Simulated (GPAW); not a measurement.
# MgTe (F-43m): refractive index against wavelength

The refractive index of MgTe (F-43m) below the direct gap (2.43 eV on the mesh) is read from one computed spectrum, n = √(Re ε).

Symmetry: F-43m, No. 216, cubic system. Conventional cell: a = 6.464 Å, b = 6.464 Å, c = 6.464 Å, α = 90.00°, β = 90.00°, γ = 90.00°. Around Te on site d lie 4 Mg at 2.80 Å. Mg on site a is surrounded by 4 Te at 2.80 Å.

Method: GPAW 26.7.0, PBE, RPA, k-mesh 9×9×9, local fields up to 60 eV, Lorentzian half width 0.15 eV.

Launch of the response step: `OMP_NUM_THREADS=1 python df.py`. The run took 1.9 min, its band step included, on 1 thread of Arm Neoverse V2 (shared host).

| wavelength (nm) | photon energy E (eV) | n |
| --- | --- | --- |
| 3000 | 0.413 | 2.2295 |
| 2000 | 0.620 | 2.2374 |
| 1550 | 0.800 | 2.2472 |
| 1310 | 0.946 | 2.2572 |
| 1064 | 1.165 | ? |
| 850 | 1.459 | 2.3098 |

In the single-oscillator model n² − 1 = E₀E_d/(E₀² − E²), so 1/(n² − 1) = E₀/E_d − E²/(E₀E_d) is linear in E².

Working, on the rows shown:

| x = E² (eV²) | y = 1/(n² − 1) |
| --- | --- |
| 0.170801 | 0.251847 |
| 0.384302 | 0.249628 |
| 0.639837 | 0.246919 |
| 0.895757 | 0.244203 |
| 2.12762 | 0.230671 |

Means: x̄ = 0.84366, ȳ = 0.24465. Σ(x − x̄)(y − ȳ) = -0.02556, Σ(x − x̄)² = 2.357. Slope = -0.02556 / 2.357 = -0.01085; intercept = ȳ − slope · x̄ = 0.25381. Turned back into n, the line misses the rows shown by at most 0.00043.

Task: Predict the last column of the withheld row from the fit.

Result: At x = 1.3578 the line gives y = 0.23908, that is 2.2766. The run gave 2.2761, so the interpolation is off by 0.00047, 0.6 % of the range in the table.

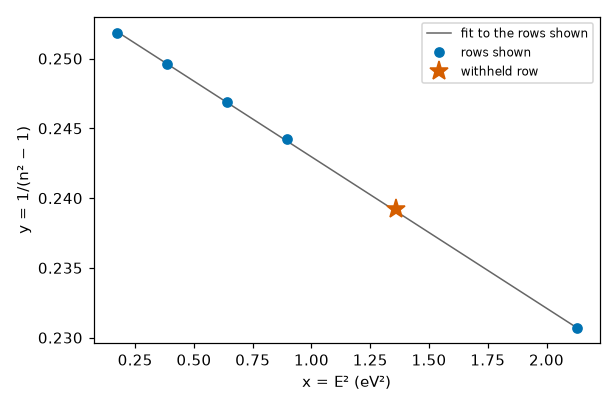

Refitted with all rows, the slope is -0.01083 and the intercept 0.25381. These give E₀ = √(intercept/−slope) = 4.84 eV and E_d = E₀/intercept = 19.1 eV; E₀ is 2.0 times the direct gap. The electronic limit at long wavelengths, without lattice vibrations, is n = √(1 + 1/intercept) = 2.223. Excitons are left out; PBE gaps are as a rule too small. The values come from a sum over the points of one k-mesh and carry its error, which grows as the direct gap shrinks. Spin-orbit coupling is left out.
